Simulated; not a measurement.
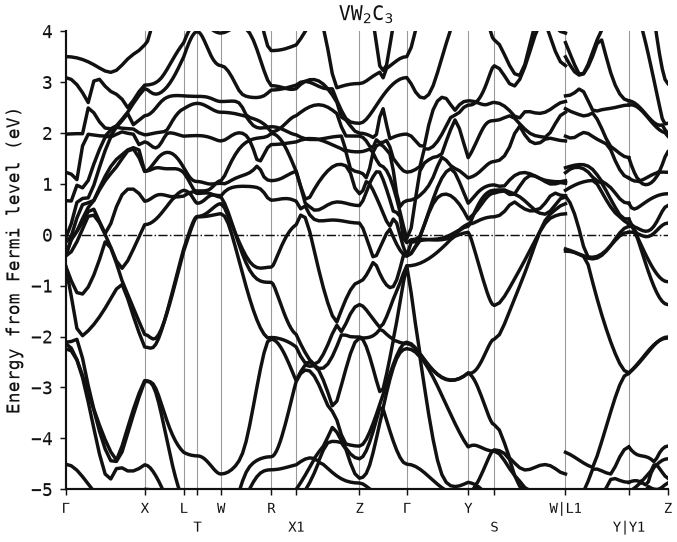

Band structure. Energies are counted from the Fermi level.

Structure: VW2C3, space group Immm (No. 71), 6 atoms in the primitive cell; a = 5.29 Å, b = 5.29 Å, c = 5.29 Å, α = 146.52°, β = 131.79°, γ = 59.97°.

Computed with an electronic-structure code: PBEsol, built-in PAW, collinear spin, ferromagnetic start that ends with little or no moment, no spin-orbit coupling, 11×11×11 k mesh, 420 eV cutoff, Fermi-Dirac smearing of 0.05 eV.

> Does this material conduct, going by its bands?

A metal: bands cross the Fermi level along this path.

> Which levels at X1 lie nearest to the Fermi level?

At X1 the nearest levels lie 1.96 eV below and 0.20 eV above the Fermi level.

Spin-orbit coupling is left out, which matters for W. The PAW data sets were made with another functional. The cell is at −10 GPa in this functional. The cell comes from a database of computed structures, and whether it is the stable form of this composition wasn't checked. Bands are joined in order of energy, so crossings between the computed points show as kinks or gaps. In reduced coordinates of the cell that was run, X is (−0.278, 0.278, 0.278), L is (−0.472, 0.472, 0.083), T is (−0.5, 0.5, 0), W is (−0.75, 0.25, 0.25), R is (−0.5, 0, 0.5), X1 is (−0.722, −0.278, 0.722), Z is (−0.5, −0.5, 0.5), Y is (−0.306, 0.306, −0.306), S is (−0.5, 0, 0), L1 is (−0.528, 0.528, −0.083) and Y1 is (−0.694, −0.306, 0.306).

Time and hardware: a run of the PBEsol band structure behind this (6 atoms in its input) took 2 min on one thread of Intel Xeon at 2.3 GHz, with a peak memory of 1 GiB. Launch command: `dft run input.yaml --threads 1 --pin off --max-ram 3584MiB --backend cpu --events-out ev --progress --plain --runs-dir out`. The host was shared with other jobs. The program was a development build.
